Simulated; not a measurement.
Single-point calculation, with input and output: NiPt (part 1 of 2)

- system: NiPt (P4/mmm, 4 atoms in the cell)
- method: DFT, LDA, all-electron LAPW, scalar-relativistic, spin-polarised

The structure derives from a Materials Project entry. It belongs to a series of runs on one base structure; here: parallel moments, LAPW. Figures and captions count atoms from 1; the log counts them from 0 in places.

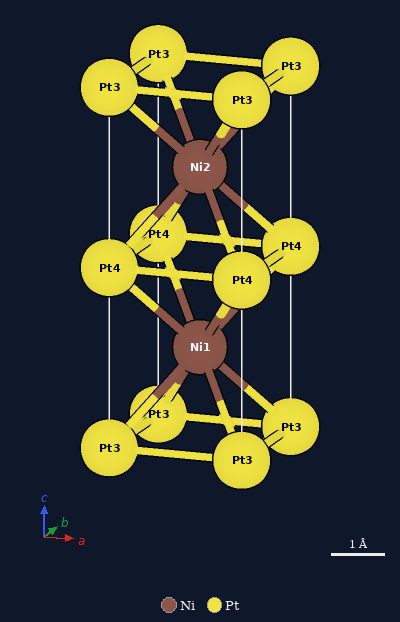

Fig. 1: The structure as given in the input (ball-and-stick view of the cell of the calculation, seen slightly off an axis; atoms are numbered from 1 in the order of the input).

Key numbers

- outcome: converged
- space group (tolerance 0.01 Å): P4/mmm (123)
- electrons in bands (core shells apart): 120
- free energy: −1083992.5024 eV
- Fermi energy: 23.655 eV
- net moment of the cell: 1.52 μB
- integrated absolute moment: 1.60 μB
- pressure: −12.06 GPa
- largest force (length of the vector): under 0.001 eV/Å
- hardware: 2 threads of AMD EPYC (Zen 3), 24 GiB of memory available, shared host
- wall time: 2.7 min (CPU time 5.3 min)
- peak memory: 1.4 GiB

Spin–orbit coupling is left out, which matters for Pt. The cell is under a tension of 12.1 GPa at this level, so it is not at its equilibrium volume.

Input file
```yaml
crystal:
  lattice:
    - [2.7099397941, 0.0, 0.0]
    - [0.0, 2.7099397941, 0.0]
    - [0.0, 0.0, 7.15664]
  atoms:
    - { symbol: Ni, position: [0.5, 0.5, 0.25], spin: 0.5 }
    - { symbol: Ni, position: [0.5, 0.5, 0.75], spin: 0.5 }
    - { symbol: Pt, position: [0.0, 0.0, 0.0], spin: 0.2 }
    - { symbol: Pt, position: [0.0, 0.0, 0.5], spin: 0.2 }
magnetization:
  spin_polarized: true
kpoints:
  mp_grid: { grid: [10, 10, 4] }
scf:
  occupations: { method: fermi_dirac, width: 0.1 }
  lower_state_search: "off"
hamiltonian:
  xc: lda
  pseudopotentials: { kind: all_electron, lapw: { basis_error: 0.001 } }
output:
  forces: true
  stress: true
  eigenvalues: true
  populations: true
```

Launched with:
```bash
dft run input.yaml --threads 2 --pin off --max-ram 6144MiB --backend cpu --events-out ev --progress --plain --runs-dir out
```

What the program printed
```
Ni: projections on atomic orbitals take those of the free atom 1s2 2s2 2p6 3s2 3p6 3d8 4s2, of charge +0.00 (hamiltonian.pseudopotentials.projection_atoms)
Pt: projections on atomic orbitals take those of the free atom 1s2 2s2 2p6 3s2 3p6 3d10 4s2 4p6 4d10 4f14 5s2 5p6 5d9 6s1, of charge +0.00 (hamiltonian.pseudopotentials.projection_atoms)
LAPW: plane waves up to 8.744 Å⁻¹, error target 1.0e-3 eV per atom; small_component_spin mean_spin; Ni in spheres of 1.279 Å, 18 of its electrons in bands, Dirac shells []; Pt in spheres of 1.343 Å, 42 of its electrons in bands, Dirac shells [] (how accurate: hamiltonian.pseudopotentials.lapw.basis_error, Limitations)
Engine: dft, x86_64-unknown-linux-gnu
Pseudopotentials: kind: all_electron
Pseudopotential: Ni, LAPW, valence charge 18, lapw/all_electron/scalar/gaussian/Ni, Koelling and Harmon's equation, gaussian nucleus
Pseudopotential: Pt, LAPW, valence charge 42, lapw/all_electron/scalar/gaussian/Pt, Koelling and Harmon's equation, gaussian nucleus
Functional definition: SPW92
  exchange = slater_x
  correlation = pw_c
Crystal: 4 atoms, lattice volume = 52.557 Å³
Basis set: ecut = 291.2713294957834 eV, 607 PW (Γ), exchange–correlation at level 2
Bands: 73, of which v1, the nominal top of the filled ones, is band 60 counted from 1 (59 counted from 0)
Symmetry: 32 space group operations
Space group: P4/mmm (ITA 123), of the structure as read, at distance tolerance 3.7e-5 Å
Magnetic group: BNS 123.339 (UNI 999), of the structure as read, at distance tolerance 3.7e-5 Å
k-points: 63 of 400
Non-local potential: Ni, projectors of the file, none
Non-local potential: Pt, projectors of the file, none
Initial density: superposition of atomic densities (chi_scale 0.1, normalization cell)
Starting moments: Σ|m| = 1.4 μB on 4 of 4 sites
Initial wavefunctions: plane waves of lowest kinetic energy (no species holds an atomic orbital)
Functional: x = slater, c = lda
iter 1 solved again at ethr=1.38e-2 eV; its pass at ethr=1.00e-1 eV (dr2=1.65e1 eV) is discarded
SCF iter   1: F=—  HF=-1083998.732975 eV  |F-HF|=—  |Δ(HF+E_count)|=         —  Δρ=7.27e-2 (↑5.57e-2 ↓7.27e-2)  dr2=1.65e1  dr2_m=8.42e-2  M=0.507 μB ∫|m|=0.532 μB  β_m=0.30  ethr=1.38e-2  ⟨swp⟩=2.0  Hψ=58165  notcnv=0
preconditioner: auto → Kerker (q_TF=auto, 3.131 Å⁻¹)  [metal: Δε(μ)=0.012 eV  Ē_g=12.535 eV  σ=0.100 eV  W_gap=0.03  n_scr=26 (ndim 8)  ℏωp=32.4 eV  f_vac=0.000  D(μ)=5.86/eV (n_scr^D=74)]
spin=Collinear: Kerker preconditioning applied to the charge; magnetization (m = ρ↑ − ρ↓) channel mixes plain (no charge-response kernel on spin).
SCF iter   2: F=—  HF=-1084000.602166 eV  |F-HF|=—  |Δ(HF+E_count)|=    1.87e0  Δρ=6.54e-2 (↑4.96e-2 ↓6.54e-2)  dr2=1.20e1  dr2_m=3.11e-2  M=1.255 μB ∫|m|=1.281 μB  β_m=0.30  ethr=1.38e-2  ⟨swp⟩=2.2  Hψ=26743  notcnv=0
SCF iter   3: F=—  HF=-1083993.046905 eV  |F-HF|=—  |Δ(HF+E_count)|=    7.56e0  Δρ=2.81e-2 (↑1.79e-2 ↓2.81e-2)  dr2=2.28e0  dr2_m=1.97e-2  M=0.823 μB ∫|m|=0.848 μB  β_m=0.30  ethr=9.97e-3  ⟨swp⟩=2.0  Hψ=25017  notcnv=0
iter 4 solved again at ethr=8.70e-5 eV; its pass at ethr=1.90e-3 eV (dr2=1.04e-1 eV) is discarded
SCF iter   4: F=—  HF=-1083992.543635 eV  |F-HF|=—  |Δ(HF+E_count)|=   5.03e-1  Δρ=5.60e-3 (↑4.22e-3 ↓5.60e-3)  dr2=1.04e-1  dr2_m=5.97e-4  M=0.986 μB ∫|m|=1.017 μB  β_m=0.30  ethr=8.70e-5  ⟨swp⟩=2.0  Hψ=44383  notcnv=0
SCF iter   5: F=—  HF=-1083992.514254 eV  |F-HF|=—  |Δ(HF+E_count)|=         —  Δρ=5.89e-3 (↑4.03e-3 ↓5.89e-3)  dr2=1.17e-1  dr2_m=7.34e-4  M=0.968 μB ∫|m|=1.003 μB  β_m=0.30  ethr=8.70e-5  ⟨swp⟩=2.0  Hψ=26753  notcnv=0
the basis was enlarged: its passes take 1.6 MiB over the memory plan, 2 of 2 planned eigensolver slots
SCF iter   6: F=—  HF=-1083992.505577 eV  |F-HF|=—  |Δ(HF+E_count)|=   8.68e-3  Δρ=2.14e-3 (↑1.44e-3 ↓2.14e-3)  dr2=2.90e-3  dr2_m=2.95e-4  M=1.058 μB ∫|m|=1.095 μB  β_m=1.00  ethr=8.70e-5  ⟨swp⟩=2.0  Hψ=25691  notcnv=0
SCF iter   7: F=—  HF=-1083992.506759 eV  |F-HF|=—  |Δ(HF+E_count)|=   1.18e-3  Δρ=3.17e-3 (↑1.99e-3 ↓3.17e-3)  dr2=3.21e-2  dr2_m=1.83e-4  M=1.055 μB ∫|m|=1.105 μB  β_m=0.30  ethr=2.42e-6  ⟨swp⟩=2.5  Hψ=26869  notcnv=0
SCF iter   8: F=—  HF=-1083992.501010 eV  |F-HF|=—  |Δ(HF+E_count)|=   5.75e-3  Δρ=1.19e-3 (↑9.05e-4 ↓1.19e-3)  dr2=1.51e-3  dr2_m=2.42e-4  M=1.113 μB ∫|m|=1.164 μB  β_m=1.00  ethr=2.42e-6  ⟨swp⟩=2.0  Hψ=26755  notcnv=0
SCF iter   9: F=—  HF=-1083992.500787 eV  |F-HF|=—  |Δ(HF+E_count)|=   2.22e-4  Δρ=5.69e-4 (↑5.69e-4 ↓4.69e-4)  dr2=3.11e-4  dr2_m=9.53e-5  M=1.152 μB ∫|m|=1.207 μB  β_m=1.00  ethr=1.26e-6  ⟨swp⟩=2.0  Hψ=26759  notcnv=0
SCF iter  10: F=—  HF=-1083992.500985 eV  |F-HF|=—  |Δ(HF+E_count)|=   1.98e-4  Δρ=5.19e-4 (↑5.19e-4 ↓4.88e-4)  dr2=2.12e-5  dr2_m=1.17e-4  M=1.193 μB ∫|m|=1.250 μB  β_m=1.00  ethr=2.59e-7  ⟨swp⟩=2.0  Hψ=26753  notcnv=0
SCF iter  11: F=—  HF=-1083992.501247 eV  |F-HF|=—  |Δ(HF+E_count)|=   2.62e-4  Δρ=5.24e-4 (↑4.69e-4 ↓5.24e-4)  dr2=2.02e-5  dr2_m=1.15e-4  M=1.232 μB ∫|m|=1.291 μB  β_m=1.00  ethr=1.77e-8  ⟨swp⟩=2.0  Hψ=26753  notcnv=0
SCF iter  12: F=—  HF=-1083992.501479 eV  |F-HF|=—  |Δ(HF+E_count)|=   2.32e-4  Δρ=4.23e-4 (↑4.23e-4 ↓4.18e-4)  dr2=2.54e-6  dr2_m=8.51e-5  M=1.266 μB ∫|m|=1.328 μB  β_m=1.00  ethr=1.68e-8  ⟨swp⟩=2.1  Hψ=26764  notcnv=0
SCF iter  13: F=—  HF=-1083992.501676 eV  |F-HF|=—  |Δ(HF+E_count)|=   1.97e-4  Δρ=4.74e-4 (↑3.90e-4 ↓4.74e-4)  dr2=3.23e-5  dr2_m=8.69e-5  M=1.301 μB ∫|m|=1.364 μB  β_m=1.00  ethr=2.12e-9  ⟨swp⟩=2.9  Hψ=27481  notcnv=0
SCF iter  14: F=—  HF=-1083992.501842 eV  |F-HF|=—  |Δ(HF+E_count)|=   1.66e-4  Δρ=3.84e-4 (↑3.50e-4 ↓3.84e-4)  dr2=5.12e-6  dr2_m=6.44e-5  M=1.330 μB ∫|m|=1.395 μB  β_m=1.00  ethr=2.12e-9  ⟨swp⟩=2.7  Hψ=27597  notcnv=0
SCF iter  15: F=—  HF=-1083992.501981 eV  |F-HF|=—  |Δ(HF+E_count)|=   1.39e-4  Δρ=3.76e-4 (↑3.15e-4 ↓3.76e-4)  dr2=1.79e-5  dr2_m=5.58e-5  M=1.358 μB ∫|m|=1.425 μB  β_m=0.30  ethr=2.12e-9  ⟨swp⟩=2.6  Hψ=27039  notcnv=0
Mixer restart at iter 15: flushing history
spin-set hold released at iteration 15 (site moments' squared step at or under half its running peak, from the soft ceiling on): the magnetisation degrees of freedom join the quasi-Newton model from the next iteration; the mixer history was flushed
SCF iter  16: F=—  HF=-1083992.502021 eV  |F-HF|=—  |Δ(HF+E_count)|=   4.05e-5  Δρ=3.11e-4 (↑3.11e-4 ↓2.63e-4)  dr2=1.62e-5  dr2_m=3.79e-5  M=1.362 μB ∫|m|=1.429 μB  β_m=0.65  ethr=2.12e-9  ⟨swp⟩=2.7  Hψ=27253  notcnv=0
SCF iter  17: F=—  HF=-1083992.502693 eV  |F-HF|=—  |Δ(HF+E_count)|=   6.72e-4  Δρ=1.10e-3 (↑5.07e-4 ↓1.10e-3)  dr2=1.74e-3  dr2_m=1.46e-4  M=1.394 μB ∫|m|=1.462 μB  β_m=0.08  ethr=2.12e-9  ⟨swp⟩=3.0  Hψ=29468  notcnv=0  recentre
SCF iter  18: F=—  HF=-1083992.502108 eV  |F-HF|=—  |Δ(HF+E_count)|=   5.86e-4  Δρ=2.86e-4 (↑2.86e-4 ↓2.32e-4)  dr2=1.65e-5  dr2_m=3.04e-5  M=1.381 μB ∫|m|=1.449 μB  β_m=0.08  ethr=2.12e-9  ⟨swp⟩=3.0  Hψ=29472  notcnv=0
SCF iter  19: F=—  HF=-1083992.502231 eV  |F-HF|=—  |Δ(HF+E_count)|=   1.24e-4  Δρ=2.24e-4 (↑2.24e-4 ↓1.89e-4)  dr2=5.77e-6  dr2_m=1.98e-5  M=1.416 μB ∫|m|=1.486 μB  β_m=0.19  ethr=2.12e-9  ⟨swp⟩=3.0  Hψ=28032  notcnv=0
SCF iter  20: F=—  HF=-1083992.502408 eV  |F-HF|=—  |Δ(HF+E_count)|=   1.77e-4  Δρ=9.35e-5 (↑8.28e-5 ↓9.35e-5)  dr2=8.86e-7  dr2_m=3.40e-6  M=1.488 μB ∫|m|=1.563 μB  β_m=0.68  ethr=2.12e-9  ⟨swp⟩=3.0  Hψ=29383  notcnv=0
SCF iter  21: F=—  HF=-1083992.502417 eV  |F-HF|=—  |Δ(HF+E_count)|=   8.41e-6  Δρ=6.28e-5 (↑6.28e-5 ↓5.09e-5)  dr2=5.29e-6  dr2_m=1.03e-6  M=1.546 μB ∫|m|=1.625 μB  β_m=0.54  ethr=7.39e-10  ⟨swp⟩=3.0  Hψ=29448  notcnv=0
SCF iter  22: F=—  HF=-1083992.502424 eV  |F-HF|=—  |Δ(HF+E_count)|=   7.15e-6  Δρ=2.55e-5 (↑2.55e-5 ↓2.44e-5)  dr2=2.79e-6  dr2_m=1.74e-8  M=1.529 μB ∫|m|=1.608 μB  β_m=0.45  ethr=7.39e-10  ⟨swp⟩=2.5  Hψ=27516  notcnv=0
SCF iter  23: F=—  HF=-1083992.502424 eV  |F-HF|=—  |Δ(HF+E_count)|=   1.36e-7  Δρ=1.12e-5 (↑1.12e-5 ↓1.03e-5)  dr2=6.08e-7  dr2_m=6.80e-10  M=1.525 μB ∫|m|=1.603 μB  β_m=0.56  ethr=7.39e-10  ⟨swp⟩=2.0  Hψ=26752  notcnv=0
SCF iter  24: F=—  HF=-1083992.502424 eV  |F-HF|=—  |Δ(HF+E_count)|=   1.34e-7  Δρ=5.82e-6 (↑5.82e-6 ↓3.95e-6)  dr2=4.69e-8  dr2_m=7.72e-9  M=1.526 μB ∫|m|=1.604 μB  β_m=0.69  ethr=5.06e-10  ⟨swp⟩=2.0  Hψ=26752  notcnv=0
iter 25 did not close the SCF: its close was put off for a magnetic moment that had not settled (scf_convergence_deferred on its scf_iter line)
SCF iter  25: F=-1083992.502424 eV  HF=-1083992.502424 eV  |F-HF|=2.10e-9  |Δ(HF+E_count)|=   4.61e-8  Δρ=2.68e-6 (↑2.58e-6 ↓2.68e-6)  dr2=6.52e-10  dr2_m=3.22e-9  M=1.523 μB ∫|m|=1.601 μB  β_m=0.85  ethr=3.91e-11  ⟨swp⟩=2.5  Hψ=26951  notcnv=0
SCF iter  26: F=-1083992.502424 eV  HF=-1083992.502424 eV  |F-HF|=1.63e-9  |Δ(HF+E_count)|=   1.54e-8  Δρ=6.34e-7 (↑6.34e-7 ↓6.23e-7)  dr2=4.88e-10  dr2_m=9.51e-11  M=1.524 μB ∫|m|=1.602 μB  ethr=1.34e-11 (applied; sched 1.00e-12)  ⟨swp⟩=2.0  Hψ=26752  notcnv=0
SCF 1 converged in 26 iterations: F = -1083992.502424 eV  dr2 = 4.88e-10
```

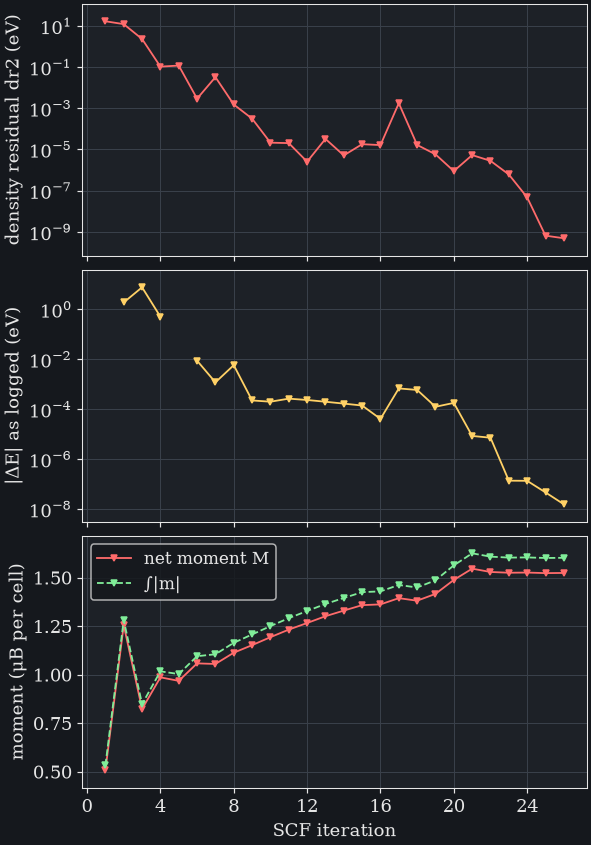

Fig. 2: Convergence of the self-consistent field: density residual dr2, size of the energy change and magnetic moment against the SCF iteration. The residual falls unevenly and jumps up by a factor of two or more 5 times on the way down. The net moment goes from 0.5 to 1.5 μB per cell.
